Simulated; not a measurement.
# LaZnGa (P6_3/mmc): melt, quench and glass, part 2 of 4

Aim: pack the atoms of LaZnGa (P6_3/mmc) at random at 1.15 times the crystal's volume, melt them at 2400 K, quench, and relax to a glass.

DFT PBEsol, scalar-relativistic, plane waves, PAW. Earlier steps stand in the parts before.

## 5. More of the same log: melt, thermostat set to 2400 K

Output, continued, shortened:

```text
md step   163: t =   489.00 fs  T =  3023.9 K  F+E_penalty+E_count = -118665.57879742 eV  E_kin = 10.553382 eV  P_inst = 4.1196 GPa  (7 SCF iters)
[...]
md step   182: t =   546.00 fs  T =  2826.9 K  F+E_penalty+E_count = -118665.22136973 eV  E_kin = 9.865778 eV  P_inst = 3.4897 GPa  (8 SCF iters)
[...]
  atom   7  Ga     1.95233866     2.51901557     0.15225958
  atom   8  Ga     0.56937733     0.34924491    -0.31686161
[...]
--- Stress (GPa, compression-positive) ---
       -1.806653       0.406618      -1.253261
        0.406618       3.151695       1.942403
       -1.253261       1.942403       1.613772
  P = ⅓ Tr σ = 0.9863 GPa (9.863 kbar)
--- Band table (eV) ---
[...]
--- MD trajectory: 240 steps, t = 0.0 → 720.0 fs ---
  final state: T = 2154.5 K   F+E_penalty+E_count = -118666.02441662 eV   E_kin = 7.519299 eV
```

Run time: 11 min. Hardware: 8 threads of Arm Neoverse V1, shared host; peak memory 0.92 GiB.

## 6. The trajectory

The trajectory, every 13 steps (energies from step 0); msd is the mean square displacement from the start, the centre of mass held:

```csv
time (fs),T (K),potential energy change (meV/atom),pressure (GPa),msd Zn (Å²),msd Ga (Å²),msd La (Å²)
0.0,2311,0.0,-0.7,0.000,0.000,0.000
39.0,1975,67.6,0.2,0.045,0.065,0.022
78.0,2911,148.9,2.2,0.137,0.115,0.044
117.0,1688,213.4,2.2,0.253,0.123,0.085
156.0,2217,152.5,1.7,0.258,0.172,0.093
195.0,2485,195.2,2.3,0.326,0.136,0.083
234.0,3155,127.5,1.6,0.201,0.204,0.095
273.0,2695,78.9,0.6,0.142,0.252,0.108
312.0,2350,102.3,0.9,0.190,0.305,0.144
351.0,3473,157.6,3.1,0.312,0.344,0.201
390.0,2202,245.5,4.1,0.412,0.344,0.316
429.0,2428,181.5,3.4,0.501,0.400,0.392
468.0,2863,168.8,3.5,0.666,0.449,0.348
507.0,2266,226.8,4.0,0.929,0.618,0.318
546.0,2827,219.8,3.5,0.971,0.691,0.325
585.0,2812,164.2,1.6,0.995,0.631,0.397
624.0,2462,174.6,1.8,0.937,0.693,0.451
663.0,2591,182.8,2.5,0.923,0.713,0.458
702.0,2200,198.9,2.4,1.006,0.841,0.419
720.0,2155,190.1,2.1,0.925,0.921,0.434
```

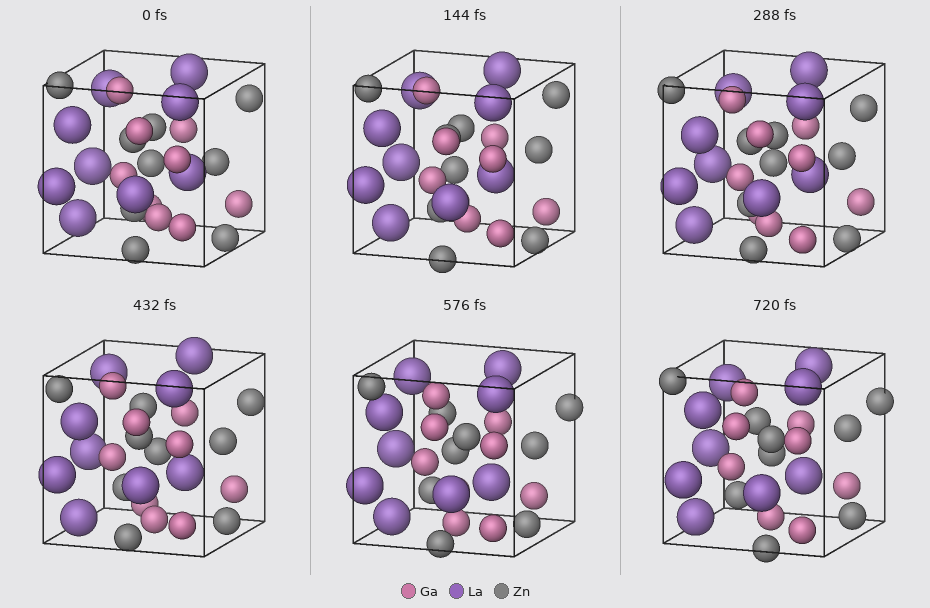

The system at six times, viewed slightly off an axis. Each atom of the cell is drawn once. Atoms are followed across the cell's faces.

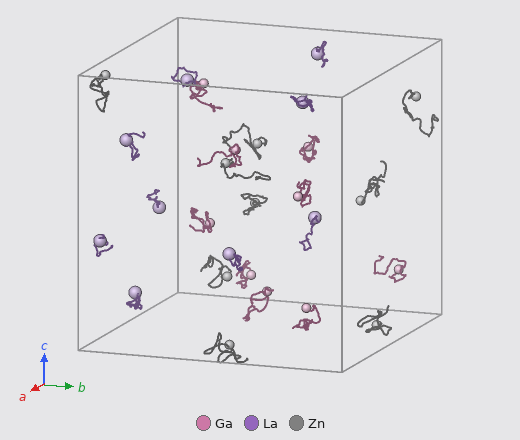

The track of every atom over the whole run, drawn from its starting place (pale balls).

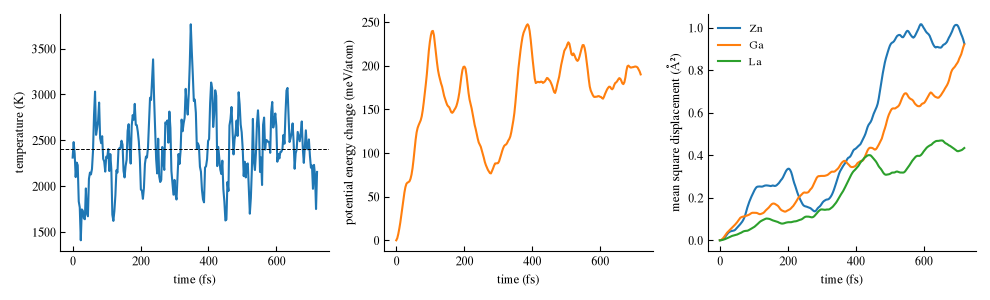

Traces against time; each panel has its own scale. The dashed line is the set temperature.

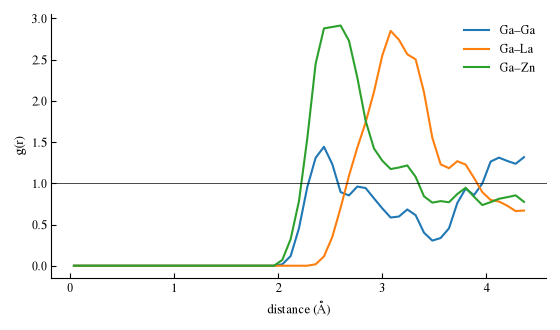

Pair distribution functions over the second half of the run, in bins of 0.08 Å, lightly smoothed, out to 4.4 Å.

First peaks of g(r) (not always the tallest), and, where a minimum follows, the mean number of second-named atoms round a first-named one up to the next minimum:

```csv
pair,peak (Å),height,minimum (Å),neighbours
Ga–Ga,2.44,1.4,3.48,1.2
Ga–La,3.08,2.8,-,-
Ga–Zn,2.60,2.9,3.48,2.9
```

## 7. Positions and forces

Extended XYZ, with forces in eV/Å:

```xyz
27
Lattice="8.866 0.000 0.000 0.000 8.866 0.000 0.000 0.000 8.866" Properties=species:S:1:pos:R:3:forces:R:3 pbc="T T T" time_fs=180.0 T=2725 dE=4.2554
Ga    4.157    4.203    1.077    0.842    1.082   -0.120
Ga    6.449    6.873    0.825    1.303   -0.270    0.018
Ga    0.348    7.609    1.027   -0.577   -0.174    0.981
Ga    0.946    4.543    4.820   -0.700    0.016   -0.151
Ga    5.186    2.615    7.767    0.146    0.294    0.068
Ga    4.270    2.481    3.074    0.404    0.246    0.585
Ga    6.863    6.928    4.817   -0.384   -1.468    1.096
Ga    7.169    4.500    5.895    0.247    0.616    0.104
Ga    9.012    2.096    9.673    0.203    0.132   -0.480
La    2.438    0.117    3.322   -0.692   -0.706    0.070
La    4.206    6.084    3.648   -0.735   -0.788   -0.246
La    5.740    9.278    5.886   -0.553    0.476    0.055
La    7.525    0.195    3.165    0.378    0.885   -0.743
La    2.545    1.387    7.335   -0.975   -2.276   -0.312
La    0.760    4.971    8.076   -0.378   -0.141    0.513
La    7.174    4.685    2.687    0.056   -1.241   -0.025
La    4.773    5.964    7.506   -1.125    0.512   -0.747
La    4.923    9.169    0.680    0.674    0.504   -0.085
Zn    7.865    0.253    8.215   -0.385    0.765    0.154
Zn    6.699    4.345   -0.380    1.536   -0.199    0.742
Zn    0.236    6.708    4.106    1.101    0.080   -0.004
Zn    0.661    7.839    7.093   -0.122   -0.103   -1.097
Zn    5.007    3.406    5.354    0.564    0.087   -0.681
Zn    2.475    7.819   -0.072    0.208   -0.736    0.220
Zn    1.234    2.742    3.052    0.177    0.555    0.034
Zn    2.674    3.162    5.589    0.320    1.738   -2.116
Zn    2.879    2.301    0.848   -1.535    0.115    2.167
27
Lattice="8.866 0.000 0.000 0.000 8.866 0.000 0.000 0.000 8.866" Properties=species:S:1:pos:R:3:forces:R:3 pbc="T T T" time_fs=360.0 T=2944 dE=5.3215
Ga    3.826    4.298    0.864    1.289    0.397   -0.486
Ga    7.295    6.637    0.881   -0.396    0.915   -0.792
Ga    0.593    7.590    1.618   -0.156   -0.515   -0.646
Ga    1.009    5.010    5.345   -0.126   -1.438    0.645
Ga    5.643    2.934    7.816   -2.013   -1.175   -1.066
Ga    4.528    2.092    3.402   -0.077    1.732   -0.330
Ga    6.564    6.663    5.414    0.483    0.530   -2.077
Ga    7.477    4.743    6.528    1.279   -0.690   -0.799
Ga    9.045    2.107    9.112    0.200    0.129    3.784
La    2.484    0.097    3.458   -0.828   -0.156    0.500
La    3.500    5.782    3.265    0.530    0.045    0.399
La    5.720    9.412    5.414    0.045    0.426    2.238
La    7.670    0.147    3.308    0.435    0.184    0.225
La    1.689    1.156    7.351    3.569   -1.496   -2.010
La    0.968    4.969    8.275    1.981    0.818    1.385
La    6.996    4.604    2.784    0.344   -0.612    0.038
La    5.091    5.795    7.562   -1.225    0.729    0.869
La    5.313    9.362    0.818   -0.055   -0.459   -0.455
Zn    7.926    0.386    8.022   -1.039   -1.399   -0.145
Zn    7.552    3.648   -0.149   -1.525    1.830    0.709
Zn    0.556    6.590    3.905   -0.725    0.898   -1.216
Zn    0.057    7.600    6.338   -0.584    0.306   -0.547
Zn    5.644    3.691    5.131   -0.730   -0.102    0.576
Zn    2.744    7.700    0.459    0.216   -0.070   -0.447
Zn    1.722    3.126    3.309   -1.042    0.691    1.171
Zn    2.739    3.354    5.716    0.942    0.155   -0.523
Zn    2.762    2.426    1.464   -0.790   -1.671   -1.000
27
Lattice="8.866 0.000 0.000 0.000 8.866 0.000 0.000 0.000 8.866" Properties=species:S:1:pos:R:3:forces:R:3 pbc="T T T" time_fs=540.0 T=2361 dE=5.6900
Ga    3.777    3.639    0.124    0.459    1.156   -0.371
Ga    7.123    6.983    0.861    0.152   -0.475   -0.711
Ga    0.988    7.002    1.273   -0.227    1.146    0.183
Ga    1.405    4.952    5.058   -0.222    0.649    0.461
Ga    5.293    3.072    7.260   -0.629   -0.860    1.434
Ga    4.665    2.117    3.678   -0.179    0.625   -1.097
Ga    6.403    6.600    5.251    1.010   -0.169   -1.758
Ga    7.243    3.925    6.240    1.751    0.757   -0.351
Ga    9.155    2.190    9.704    0.016   -0.064   -0.441
La    2.629   -0.119    3.499   -0.331    0.476    0.451
La    3.375    5.608    2.469    0.140   -0.515    0.083
La    5.663    9.367    5.941    0.048   -0.348   -0.116
La    7.671    0.052    2.902   -0.213    0.883   -0.362
La    2.261    0.721    7.555   -0.452    0.603    0.154
La    1.025    5.125    8.079   -0.498   -1.337   -0.883
La    6.913    4.452    2.585    0.703    0.280    3.240
La    4.917    6.090    7.452    1.021   -2.056    0.149
La    5.157    9.373    0.643    2.087    1.871    0.324
Zn    8.054    0.484    7.737   -0.074   -0.251    0.850
Zn    7.154    3.989    0.131    0.002    0.103   -3.000
Zn    0.402    6.721    3.589   -0.158   -0.933    0.776
Zn   -0.535    8.172    5.533    1.032    0.072    0.594
Zn    5.030    4.416    5.168    0.681    0.049   -1.831
Zn    3.553    7.391    0.108   -3.525    0.135    2.030
Zn    2.164    3.177    3.729   -0.598   -0.745   -0.460
Zn    3.399    2.897    5.770   -1.231   -0.469    0.344
Zn    2.967    2.189    1.673   -0.766   -0.586    0.308
27
Lattice="8.866 0.000 0.000 0.000 8.866 0.000 0.000 0.000 8.866" Properties=species:S:1:pos:R:3:forces:R:3 pbc="T T T" time_fs=720.0 T=2155 dE=5.1321
Ga    3.651    3.839    0.499    0.374   -1.341   -0.912
Ga    7.047    6.864    0.733    0.383    2.164    0.487
Ga    0.517    6.856    1.712    0.247    0.348    0.794
Ga    1.612    4.734    5.028   -0.798    0.965    0.401
Ga    5.778    3.190    7.456   -0.977    1.996    2.023
Ga    5.285    2.281    3.355   -0.541    0.628   -0.235
Ga    6.187    6.294    5.238    1.952    2.519    0.152
Ga    7.726    3.474    6.097    0.569    0.349   -0.317
Ga    8.942    1.909    9.460    0.617    2.831    0.543
La    2.373    0.047    3.551    0.362   -0.368    0.756
La    3.187    5.482    2.694    0.598    0.409    0.039
La    5.676    9.736    6.314    0.089   -2.902   -1.569
La    7.956    0.654    3.091    0.033   -0.999    0.657
La    2.049    0.859    7.004   -0.535    0.238    1.199
La    0.848    5.149    7.965    2.124    0.043   -0.134
La    7.264    4.718    2.578    0.193   -0.840    0.914
La    4.743    6.041    7.762   -0.666    1.158   -0.209
La    5.586    9.297    0.617   -1.038    1.338    0.300
Zn    8.265    0.186    8.338   -0.705   -2.274   -0.636
Zn    7.232    4.944   -0.349   -1.455   -2.695   -0.800
Zn    0.048    6.731    4.639    0.611   -1.022   -1.513
Zn   -0.464    8.315    6.074   -0.565    0.864    0.451
Zn    5.106    4.423    4.941   -0.765   -2.355   -0.165
Zn    2.940    8.080    0.721   -0.873   -0.519   -0.357
Zn    1.473    3.077    3.352   -0.447   -1.292   -0.858
Zn    3.078    2.871    5.355    1.196   -0.294   -0.712
Zn    2.514    1.618    1.224    0.017    1.050   -0.300
```

## 8. The quench, with velocities drawn anew

input.yaml

```yaml
crystal:
  lattice:
    - [8.8661392047, 0.0, 0.0]
    - [0.0, 8.8661392047, 0.0]
    - [0.0, 0.0, 8.8661392047]
  atoms:
    - { symbol: Ga, position: [0.4117806128, 0.4330005414, 0.0563131645] }
    - { symbol: Ga, position: [0.7948144836, 0.7741691861, 0.082661048] }
    - { symbol: Ga, position: [0.0582814033, 0.7732503236, 0.1931032272] }
    - { symbol: Ga, position: [0.1818130103, 0.5339290514, 0.5670466992] }
    - { symbol: Ga, position: [0.6517326718, 0.3597399564, 0.8409839065] }
    - { symbol: Ga, position: [0.596138658, 0.2573081506, 0.3783565972] }
    - { symbol: Ga, position: [0.6978127236, 0.7099123098, 0.5907676663] }
    - { symbol: Ga, position: [0.8713533888, 0.3918156585, 0.6876932746] }
    - { symbol: Ga, position: [0.0085788437, 0.2153275068, 0.0669422495] }
    - { symbol: La, position: [0.2676643133, 0.0052920752, 0.400552241] }
    - { symbol: La, position: [0.3594030256, 0.6183015659, 0.3038532727] }
    - { symbol: La, position: [0.6402372049, 0.0981195985, 0.7121861976] }
    - { symbol: La, position: [0.8973557184, 0.0737518186, 0.3485862572] }
    - { symbol: La, position: [0.2311138776, 0.0969285727, 0.7899748457] }
    - { symbol: La, position: [0.0956484841, 0.5807209946, 0.898370631] }
    - { symbol: La, position: [0.8193270922, 0.5321158768, 0.2908241786] }
    - { symbol: La, position: [0.5349650339, 0.681358376, 0.8755044061] }
    - { symbol: La, position: [0.6300455906, 0.0485972462, 0.0695401456] }
    - { symbol: Zn, position: [0.9322216448, 0.0209767981, 0.940443235] }
    - { symbol: Zn, position: [0.8156810933, 0.5576740629, 0.9606771158] }
    - { symbol: Zn, position: [0.0054689981, 0.7591700716, 0.5232289737] }
    - { symbol: Zn, position: [0.9476361509, 0.9378404422, 0.6851169243] }
    - { symbol: Zn, position: [0.5759407578, 0.4988811793, 0.5572623186] }
    - { symbol: Zn, position: [0.3315610836, 0.9112852376, 0.0813087097] }
    - { symbol: Zn, position: [0.1661652363, 0.347104339, 0.3780552672] }
    - { symbol: Zn, position: [0.3472171179, 0.3238041303, 0.6039995933] }
    - { symbol: Zn, position: [0.2835827497, 0.1824764354, 0.1380125689] }
basis:
  ecutwfc: 420
kpoints:
  mp_grid: { grid: [1, 1, 1] }
hamiltonian:
  xc: pbesol
scf:
  occupations: { method: gaussian, width: 0.1 }
  convergence: { dr2_threshold: 1.0e-06 }
output:
  forces: true
  stress: true
  eigenvalues: true
md:
  timestep: 3.0
  n_steps: 240
  ensemble: nvt_langevin
  friction: 0.04
  temperature: 2400
  initial_velocities: maxwell_boltzmann
  seed: 784748
  temperature_schedule: [{ n_steps: 240, end_temperature: 300 }]
```

Launch:

```
$ dft run input.yaml --threads 8 --pin off --max-ram 14336MiB --backend cpu --events-out ev --progress --plain --runs-dir out
```

The log of the run, shortened:

```text
Warning: md: disabling space-group detection — thermal motion breaks the input geometry's symmetry, so no spatial operation reduces the k-mesh or symmetrises the density; time reversal is kept, so that k and −k are solved as one point where they differ and the mesh holds both, and exact [...]
Warning: scf.convergence.dr2_threshold = 1e-6 eV is looser than this run's default, which is 1e-7 eV or tighter. The error in the forces grows as the threshold's square root, so leave the key out unless less accurate forces are enough
Warning: output.stress: scf.convergence.dr2_threshold = 1e-6 eV is looser than the 2.7e-9 eV advised for a printed stress (1e-10 eV for each atom of the cell: 27). What an SCF threshold leaves in a stress goes as its square root, and in the free energy as the threshold itself, and one [...]
Warning: RAYON_NUM_THREADS=8 ignored (pool sized by the plan → 8); use --threads N
[...]
md step     0: t =     0.00 fs  T =  2311.1 K (target 2400.0 K)  F+E_penalty+E_count = -118666.02441627 eV  E_kin = 8.065824 eV  P_inst = 2.2224 GPa  (11 SCF iters)
[...]
md step     9: t =    27.00 fs  T =  2370.0 K (target 2325.6 K)  F+E_penalty+E_count = -118666.64833661 eV  E_kin = 8.271316 eV  P_inst = 1.7153 GPa  (7 SCF iters)
[...]
md step    18: t =    54.00 fs  T =  2027.8 K (target 2246.9 K)  F+E_penalty+E_count = -118665.87459484 eV  E_kin = 7.077207 eV  P_inst = 2.1116 GPa  (7 SCF iters)
[...]
md step    27: t =    81.00 fs  T =  2055.7 K (target 2168.1 K)  F+E_penalty+E_count = -118666.46744206 eV  E_kin = 7.174559 eV  P_inst = 1.9296 GPa  (6 SCF iters)
[...]
md step    36: t =   108.00 fs  T =  1960.8 K (target 2089.4 K)  F+E_penalty+E_count = -118667.13432604 eV  E_kin = 6.843394 eV  P_inst = 1.5289 GPa  (6 SCF iters)
md step    37: t =   111.00 fs  T =  2010.4 K (target 2080.6 K)  F+E_penalty+E_count = -118667.18521482 eV  E_kin = 7.016505 eV  P_inst = 1.5071 GPa  (6 SCF iters)
```

## 9. More of the same log: quench, thermostat set-point from 2400 to 300 K

Output, continued, shortened:

```text
md step    38: t =   114.00 fs  T =  2117.6 K (target 2071.9 K)  F+E_penalty+E_count = -118667.23204544 eV  E_kin = 7.390350 eV  P_inst = 1.5037 GPa  (6 SCF iters)
[...]
md step    68: t =   204.00 fs  T =  2161.8 K (target 1809.4 K)  F+E_penalty+E_count = -118667.43299947 eV  E_kin = 7.544713 eV  P_inst = 0.9221 GPa  (7 SCF iters)
[...]
md step   128: t =   384.00 fs  T =  1779.9 K (target 1284.4 K)  F+E_penalty+E_count = -118669.16161051 eV  E_kin = 6.211914 eV  P_inst = -0.6297 GPa  (6 SCF iters)
[...]
md step   158: t =   474.00 fs  T =  1067.5 K (target 1021.9 K)  F+E_penalty+E_count = -118669.69656245 eV  E_kin = 3.725438 eV  P_inst = -1.1463 GPa  (7 SCF iters)
md step   159: t =   477.00 fs  T =  1136.0 K (target 1013.1 K)  F+E_penalty+E_count = -118669.67953618 eV  E_kin = 3.964804 eV  P_inst = -1.0687 GPa  (7 SCF iters)
```

## 10. More of the same log: quench, thermostat set-point from 2400 to 300 K

Output, continued, shortened:

```text
md step   160: t =   480.00 fs  T =  1299.6 K (target 1004.4 K)  F+E_penalty+E_count = -118669.69428147 eV  E_kin = 4.535627 eV  P_inst = -0.9756 GPa  (8 SCF iters)
[...]
md step   180: t =   540.00 fs  T =   881.1 K (target 829.4 K)  F+E_penalty+E_count = -118669.83566490 eV  E_kin = 3.074898 eV  P_inst = -1.5929 GPa  (8 SCF iters)
[...]
  atom   7  Ga     0.20918524     0.22679877    -0.09165933
  atom   8  Ga     0.03457104    -0.45036924     0.04426018
[...]
--- Stress (GPa, compression-positive) ---
       -3.146303      -0.722720      -0.833346
       -0.722720      -2.874428       0.193886
       -0.833346       0.193886      -3.358558
  P = ⅓ Tr σ = -3.1264 GPa (-31.264 kbar)
--- Band table (eV) ---
[...]
--- MD trajectory: 240 steps, t = 0.0 → 720.0 fs ---
  final state: T = 376.6 K   F+E_penalty+E_count = -118671.86474162 eV   E_kin = 1.314181 eV
```

Run time: 10 min. Hardware: 8 threads of Arm Neoverse V1, shared host; peak memory 0.91 GiB.

(Part 2 of 4 ends here.)
